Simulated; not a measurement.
## Run report: Al, geometry relaxation (part 1 of 3)

- system: Al (defect cell, 63 atoms in the cell)
- method: DFT PBE, scalar-relativistic, plane waves, PAW, spin-polarised

The structure derives from an entry of the Crystallography Open Database.

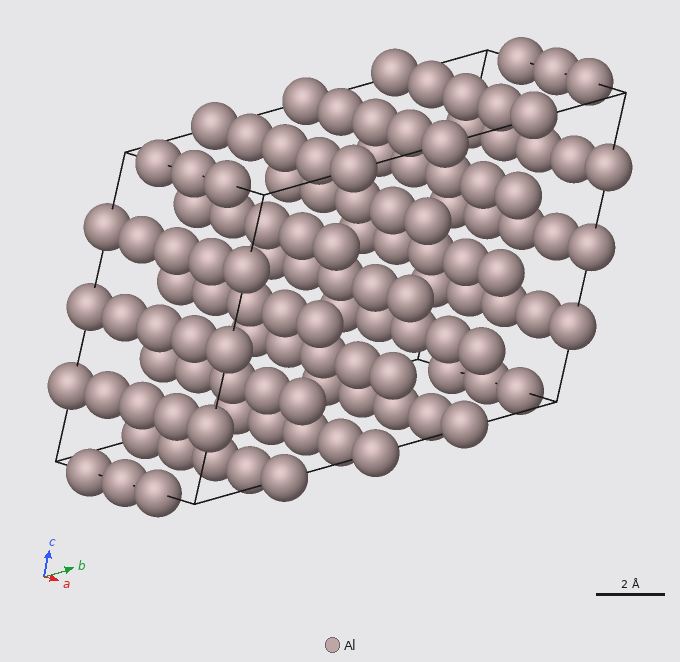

Figure 1. The structure as given in the input (spheres-only view of the cell of the calculation, seen slightly off an axis). An atom can appear more than once, as a periodic image.

Summary:

- outcome: converged
- electrons treated: 189
- free energy: −33846.0800 eV
- Fermi energy: 7.318 eV
- net moment of the cell: 0.98 μB
- integrated absolute moment: 1.25 μB
- final volume: 1062.57 Å³
- largest force (length of the vector) at the end: 0.015 eV/Å
- hardware: 4 threads of Arm Neoverse V2, 24 GiB of memory available, shared host
- wall time: 1.9 min (CPU time 7.5 min)
- peak memory: 1.4 GiB

Remarks:

The k-point mesh is coarse for a cell of this size, so the results may not be converged.

Input file:
```yaml
crystal:
  lattice:
    - [0.0, 8.09922, 8.09922]
    - [8.09922, 0.0, 8.09922]
    - [8.09922, 8.09922, 0.0]
  atoms:
    - { symbol: Al, position: [0.0061022853, -0.0061405137, 0.2478379871], spin: 0.5 }
    - { symbol: Al, position: [0.0, 0.0, 0.5] }
    - { symbol: Al, position: [-0.0056979459, 6.7366e-05, 0.7575415159], spin: 0.5 }
    - { symbol: Al, position: [-0.0042770894, 0.2490441416, 0.0024105058], spin: 0.5 }
    - { symbol: Al, position: [0.0, 0.25, 0.25] }
    - { symbol: Al, position: [0.0, 0.25, 0.5] }
    - { symbol: Al, position: [-0.0017804165, 0.2484645409, 0.74994154], spin: 0.5 }
    - { symbol: Al, position: [0.0, 0.5, 0.0] }
    - { symbol: Al, position: [0.0, 0.5, 0.25] }
    - { symbol: Al, position: [0.0, 0.5, 0.5] }
    - { symbol: Al, position: [0.0, 0.5, 0.75] }
    - { symbol: Al, position: [-0.0042108524, 0.7446250436, 0.0109308278], spin: 0.5 }
    - { symbol: Al, position: [0.0046859081, 0.74290592, 0.2503207402], spin: 0.5 }
    - { symbol: Al, position: [0.0, 0.75, 0.5] }
    - { symbol: Al, position: [0.0, 0.75, 0.75] }
    - { symbol: Al, position: [0.2505337033, -0.0018140368, -0.0002172252], spin: 0.5 }
    - { symbol: Al, position: [0.25, 0.0, 0.25] }
    - { symbol: Al, position: [0.25, 0.0, 0.5] }
    - { symbol: Al, position: [0.2489679258, -0.0018613991, 0.7524821509], spin: 0.5 }
    - { symbol: Al, position: [0.25, 0.25, 0.0] }
    - { symbol: Al, position: [0.25, 0.25, 0.25] }
    - { symbol: Al, position: [0.25, 0.25, 0.5] }
    - { symbol: Al, position: [0.25, 0.25, 0.75] }
    - { symbol: Al, position: [0.25, 0.5, 0.0] }
    - { symbol: Al, position: [0.25, 0.5, 0.25] }
    - { symbol: Al, position: [0.25, 0.5, 0.5] }
    - { symbol: Al, position: [0.25, 0.5, 0.75] }
    - { symbol: Al, position: [0.2439707167, 0.7517197247, 0.0043259133], spin: 0.5 }
    - { symbol: Al, position: [0.25, 0.75, 0.25] }
    - { symbol: Al, position: [0.25, 0.75, 0.5] }
    - { symbol: Al, position: [0.25, 0.75, 0.75] }
    - { symbol: Al, position: [0.5, 0.0, 0.0] }
    - { symbol: Al, position: [0.5, 0.0, 0.25] }
    - { symbol: Al, position: [0.5, 0.0, 0.5] }
    - { symbol: Al, position: [0.5, 0.0, 0.75] }
    - { symbol: Al, position: [0.5, 0.25, 0.0] }
    - { symbol: Al, position: [0.5, 0.25, 0.25] }
    - { symbol: Al, position: [0.5, 0.25, 0.5] }
    - { symbol: Al, position: [0.5, 0.25, 0.75] }
    - { symbol: Al, position: [0.5, 0.5, 0.0] }
    - { symbol: Al, position: [0.5, 0.5, 0.25] }
    - { symbol: Al, position: [0.5, 0.5, 0.5] }
    - { symbol: Al, position: [0.5, 0.5, 0.75] }
    - { symbol: Al, position: [0.5, 0.75, 0.0] }
    - { symbol: Al, position: [0.5, 0.75, 0.25] }
    - { symbol: Al, position: [0.5, 0.75, 0.5] }
    - { symbol: Al, position: [0.5, 0.75, 0.75] }
    - { symbol: Al, position: [0.7468751629, -0.0044703636, 0.0020003628], spin: 0.5 }
    - { symbol: Al, position: [0.7504818176, -0.0005820587, 0.2485484656], spin: 0.5 }
    - { symbol: Al, position: [0.75, 0.0, 0.5] }
    - { symbol: Al, position: [0.75, 0.0, 0.75] }
    - { symbol: Al, position: [0.7516151112, 0.2493438101, -0.0061692838], spin: 0.5 }
    - { symbol: Al, position: [0.75, 0.25, 0.25] }
    - { symbol: Al, position: [0.75, 0.25, 0.5] }
    - { symbol: Al, position: [0.75, 0.25, 0.75] }
    - { symbol: Al, position: [0.75, 0.5, 0.0] }
    - { symbol: Al, position: [0.75, 0.5, 0.25] }
    - { symbol: Al, position: [0.75, 0.5, 0.5] }
    - { symbol: Al, position: [0.75, 0.5, 0.75] }
    - { symbol: Al, position: [0.75, 0.75, 0.0] }
    - { symbol: Al, position: [0.75, 0.75, 0.25] }
    - { symbol: Al, position: [0.75, 0.75, 0.5] }
    - { symbol: Al, position: [0.75, 0.75, 0.75] }
magnetization:
  spin_polarized: true
basis:
  ecutwfc: 420
  fft_grid_basis: typed
kpoints:
  mp_grid: { grid: [1, 1, 1] }
hamiltonian:
  xc: pbe
  pseudopotentials: { kind: paw }
scf:
  occupations: { method: gaussian, width: 0.05 }
output:
  forces: true
  stress: false
  eigenvalues: false
  bader: false
  write_density: false
  volumetric_format: npy
  populations: true
relax:
  adjacent_minimum: "off"
  max_steps: 30
  f_tol: 0.05
```

Command:
```bash
dft run input.yaml --threads 4 --pin off --max-ram 10240MiB --backend cpu --events-out ev --progress --plain --runs-dir out
```

Output:
```
settings of this run that can trade accuracy for cost: output.eigenvalues: false. Do not mix this run's numbers with those of runs without the same settings; the input reference describes each key
Engine: dft, aarch64-unknown-linux-gnu
Pseudopotentials: kind: paw
Pseudopotential: Al, paw, valence charge 3, recommended cutoff 420 eV (normal), Al.paw
Functional definition: PBE
  parameter kappa = 0.804
  parameter beta = 0.06672455060314922
  exchange = pbe_x(kappa = kappa, mu = beta*pi^2/3)
  correlation = pbe_c(beta = beta)
Crystal: 63 atoms, lattice volume = 1062.575 Å³
Basis set: ecut = 420 eV, 20827 PW (Γ), exchange–correlation on 160×160×160 points (8 copies of the dense FFT grid, shifted against one another)
Bands: 161, of which v1, the nominal top of the filled ones, is band 95 counted from 1 (94 counted from 0)
Symmetry: 1 space group operations
Space group: P1 (ITA 1), of the structure as read, at distance tolerance 1.0e-4 Å
Magnetic group: BNS 1.1 (UNI 1), of the structure as read, at distance tolerance 1.0e-4 Å
k-points: 1
Non-local potential: Al, projectors of the file, l = 0: 2, l = 1: 2, l = 2: 1
PAW form: soft (Blöchl's): semilocal exchange-correlation on the pseudo side does not see the compensation charge
PAW one-centre angular grid: Al, 110 points (default); XC on 64 Gauss nodes
Initial density: superposition of atomic densities (chi_scale 0.1, normalization cell)
Starting moments: Σ|m| = 6 μB on 12 of 63 sites
Initial wavefunctions: pseudopotential atomic-orbital guess
Functional: x = pbe(κ = 0.804, μ = 0.2195149727645171), c = pbe(β = 0.06672455060314922)
SCF iter   1: F=—  HF=-33847.793176 eV  |F-HF|=—  |Δ(HF+E_count)|=         —  Δρ=1.41e-2 (↑1.41e-2 ↓1.28e-2)  dr2=1.76e1  dr2_m=1.30e-1  M=1.490 μB ∫|m|=2.426 μB  β_m=0.30  ethr=3.10e-3  ⟨swp⟩=5.0  Hψ=1320  notcnv=0  defer=38
preconditioner: auto → Resta (q_TF=auto, 2.046 Å⁻¹)  ε∞=6.9  [insulator: Δε(μ)=0.054 eV  Ē_g=6.469 eV  σ=0.050 eV  W_gap=0.55  n_scr=168 (ndim 8)  ℏωp=15.7 eV  f_vac=0.000  D(μ)=31.93/eV (n_scr^D=258)  ε∞_Penn≈6.9]
spin=Collinear: Resta preconditioning applied to the charge; magnetization (m = ρ↑ − ρ↓) channel mixes plain (no charge-response kernel on spin).
SCF iter   2: F=—  HF=-33846.253967 eV  |F-HF|=—  |Δ(HF+E_count)|=    1.54e0  Δρ=1.03e-2 (↑1.03e-2 ↓1.00e-2)  dr2=6.37e0  dr2_m=6.35e-2  M=1.960 μB ∫|m|=2.356 μB  β_m=0.30  ethr=3.10e-3  ⟨swp⟩=1.5  Hψ=373  notcnv=0  defer=48
preconditioner: auto → Kerker (q_TF=auto, 2.046 Å⁻¹)  [metal: Δε(μ)=0.045 eV  Ē_g=6.455 eV  σ=0.050 eV  W_gap=0.46  n_scr=168 (ndim 8)  ℏωp=15.7 eV  f_vac=0.000  D(μ)=48.67/eV (n_scr^D=410)]
spin=Collinear: Kerker preconditioning applied to the charge; magnetization (m = ρ↑ − ρ↓) channel mixes plain (no charge-response kernel on spin).
SCF iter   3: F=—  HF=-33844.963028 eV  |F-HF|=—  |Δ(HF+E_count)|=    1.29e0  Δρ=6.06e-3 (↑5.26e-3 ↓6.06e-3)  dr2=3.72e0  dr2_m=3.74e-2  M=4.403 μB ∫|m|=4.410 μB  β_m=0.30  ethr=3.10e-3  ⟨swp⟩=2.0  Hψ=300  notcnv=0  defer=48
SCF iter   4: F=—  HF=-33844.627779 eV  |F-HF|=—  |Δ(HF+E_count)|=   3.35e-1  Δρ=3.50e-3 (↑3.50e-3 ↓2.76e-3)  dr2=2.59e0  dr2_m=1.53e-2  M=3.096 μB ∫|m|=3.161 μB  β_m=0.30  ethr=1.97e-3  ⟨swp⟩=1.5  Hψ=373  notcnv=0  defer=114
SCF iter   5: F=—  HF=-33844.392678 eV  |F-HF|=—  |Δ(HF+E_count)|=   2.35e-1  Δρ=1.58e-3 (↑1.50e-3 ↓1.58e-3)  dr2=2.46e-1  dr2_m=1.56e-2  M=4.718 μB ∫|m|=4.727 μB  β_m=0.30  ethr=1.37e-3  ⟨swp⟩=2.0  Hψ=293  notcnv=0  defer=119
SCF iter   6: F=—  HF=-33844.385635 eV  |F-HF|=—  |Δ(HF+E_count)|=   7.04e-3  Δρ=1.03e-3 (↑1.03e-3 ↓1.01e-3)  dr2=2.60e-2  dr2_m=9.05e-3  M=4.674 μB ∫|m|=4.685 μB  β_m=0.30  ethr=1.30e-4  ⟨swp⟩=1.5  Hψ=326  notcnv=0  defer=120
SCF iter   7: F=—  HF=-33844.396909 eV  |F-HF|=—  |Δ(HF+E_count)|=   1.13e-2  Δρ=7.86e-4 (↑7.86e-4 ↓7.36e-4)  dr2=1.63e-3  dr2_m=5.46e-3  M=4.665 μB ∫|m|=4.679 μB  β_m=0.30  ethr=1.37e-5  ⟨swp⟩=2.0  Hψ=342  notcnv=0  defer=120
SCF iter   8: F=—  HF=-33844.405753 eV  |F-HF|=—  |Δ(HF+E_count)|=   8.84e-3  Δρ=6.33e-4 (↑6.15e-4 ↓6.33e-4)  dr2=3.64e-4  dr2_m=3.76e-3  M=4.728 μB ∫|m|=4.743 μB  β_m=0.30  ethr=8.62e-7  ⟨swp⟩=2.0  Hψ=481  notcnv=0  defer=120
SCF iter   9: F=—  HF=-33844.411856 eV  |F-HF|=—  |Δ(HF+E_count)|=   6.10e-3  Δρ=5.34e-4 (↑4.99e-4 ↓5.34e-4)  dr2=3.12e-4  dr2_m=2.57e-3  M=4.781 μB ∫|m|=4.797 μB  β_m=0.30  ethr=1.92e-7  ⟨swp⟩=2.0  Hψ=396  notcnv=0  defer=120
SCF iter  10: F=—  HF=-33844.415999 eV  |F-HF|=—  |Δ(HF+E_count)|=   4.14e-3  Δρ=4.32e-4 (↑4.13e-4 ↓4.32e-4)  dr2=1.03e-4  dr2_m=1.73e-3  M=4.818 μB ∫|m|=4.835 μB  β_m=0.30  ethr=1.65e-7  ⟨swp⟩=2.0  Hψ=396  notcnv=0  defer=120
Mixer restart at iter 10: flushing history
spin-set hold released at iteration 10 (site moments contracting): the magnetisation degrees of freedom join the quasi-Newton model from the next iteration; the mixer history was flushed
SCF iter  11: F=—  HF=-33844.418870 eV  |F-HF|=—  |Δ(HF+E_count)|=   2.87e-3  Δρ=3.78e-4 (↑3.36e-4 ↓3.78e-4)  dr2=2.13e-4  dr2_m=1.23e-3  M=4.851 μB ∫|m|=4.870 μB  β_m=0.65  ethr=5.47e-8  ⟨swp⟩=2.0  Hψ=396  notcnv=0  defer=120
preconditioner: auto → Resta (q_TF=auto, 2.046 Å⁻¹)  ε∞=6.9  [insulator: Δε(μ)=0.102 eV  Ē_g=6.446 eV  σ=0.050 eV  W_gap=0.57  n_scr=168 (ndim 8)  ℏωp=15.7 eV  f_vac=0.000  D(μ)=81.54/eV (n_scr^D=940)  ε∞_Penn≈6.9]
spin=Collinear: Resta preconditioning applied to the charge; magnetization (m = ρ↑ − ρ↓) channel mixes plain (no charge-response kernel on spin).
SCF iter  12: F=—  HF=-33844.424081 eV  |F-HF|=—  |Δ(HF+E_count)|=   5.21e-3  Δρ=2.07e-4 (↑1.47e-4 ↓2.07e-4)  dr2=3.12e-4  dr2_m=2.78e-4  M=4.908 μB ∫|m|=4.934 μB  β_m=0.82  ethr=5.47e-8  ⟨swp⟩=3.5  Hψ=568  notcnv=0  defer=120
SCF iter  13: F=—  HF=-33844.425640 eV  |F-HF|=—  |Δ(HF+E_count)|=   1.56e-3  Δρ=1.13e-4 (↑2.82e-5 ↓1.13e-4)  dr2=4.56e-4  dr2_m=4.10e-5  M=4.930 μB ∫|m|=4.965 μB  β_m=0.91  ethr=5.47e-8  ⟨swp⟩=3.5  Hψ=579  notcnv=0  defer=120
SCF iter  14: F=—  HF=-33844.425810 eV  |F-HF|=—  |Δ(HF+E_count)|=   1.70e-4  Δρ=5.31e-5 (↑2.71e-5 ↓5.31e-5)  dr2=3.52e-4  dr2_m=8.82e-6  M=4.927 μB ∫|m|=4.965 μB  β_m=0.88  ethr=5.47e-8  ⟨swp⟩=2.0  Hψ=393  notcnv=0  defer=120
SCF iter  15: F=—  HF=-33844.425834 eV  |F-HF|=—  |Δ(HF+E_count)|=   2.40e-5  Δρ=3.27e-5 (↑1.24e-5 ↓3.27e-5)  dr2=8.14e-5  dr2_m=3.71e-6  M=4.922 μB ∫|m|=4.962 μB  β_m=0.79  ethr=5.47e-8  ⟨swp⟩=2.0  Hψ=395  notcnv=0  defer=120
SCF iter  16: F=—  HF=-33844.425845 eV  |F-HF|=—  |Δ(HF+E_count)|=   1.06e-5  Δρ=1.83e-5 (↑7.73e-6 ↓1.83e-5)  dr2=1.03e-5  dr2_m=1.46e-6  M=4.920 μB ∫|m|=4.961 μB  β_m=0.90  ethr=3.31e-8  ⟨swp⟩=3.0  Hψ=675  notcnv=0
SCF iter  17: F=—  HF=-33844.425852 eV  |F-HF|=—  |Δ(HF+E_count)|=   7.09e-6  Δρ=1.18e-5 (↑4.90e-6 ↓1.18e-5)  dr2=6.17e-6  dr2_m=5.82e-7  M=4.919 μB ∫|m|=4.960 μB  β_m=0.95  ethr=5.48e-9  ⟨swp⟩=2.5  Hψ=618  notcnv=0
SCF iter  18: F=-33844.425855 eV  HF=-33844.425856 eV  |F-HF|=1.01e-6  |Δ(HF+E_count)|=   3.94e-6  Δρ=5.91e-6 (↑2.35e-6 ↓5.91e-6)  dr2=1.69e-6  dr2_m=1.29e-7  M=4.918 μB ∫|m|=4.959 μB  ethr=3.26e-9  ⟨swp⟩=2.5  Hψ=618  notcnv=0
SCF 1 converged in 18 iterations: F = -33844.425855 eV  dr2 = 1.69e-6
  greatest PAW one-centre occupation: 0.455 electrons in one spin orbital (limit 2), on the Al atom at site 2 (counted from 0), in its partial waves of l = 0
relax step   1: F+E_penalty+E_count = -33844.42585459 eV  Δ(F+E_penalty+E_count) = +0.000e0 eV  max|allowed force component| = 6.943e-1 eV/Å  Δτ_max = 0.0000 Å  (18 SCF iters, dr2 threshold 6.25e-5 eV, accepted)
Initial density: handed on by an earlier stage of this run
Starting moments: Σ|m| = 6 μB on 12 of 63 sites; this step starts from the density that it was given
Initial wavefunctions: those handed on with the density
iter 1 solved again at ethr=1.74e-3 eV; its pass at ethr=3.10e-3 eV (dr2=3.30e0 eV) is discarded
```
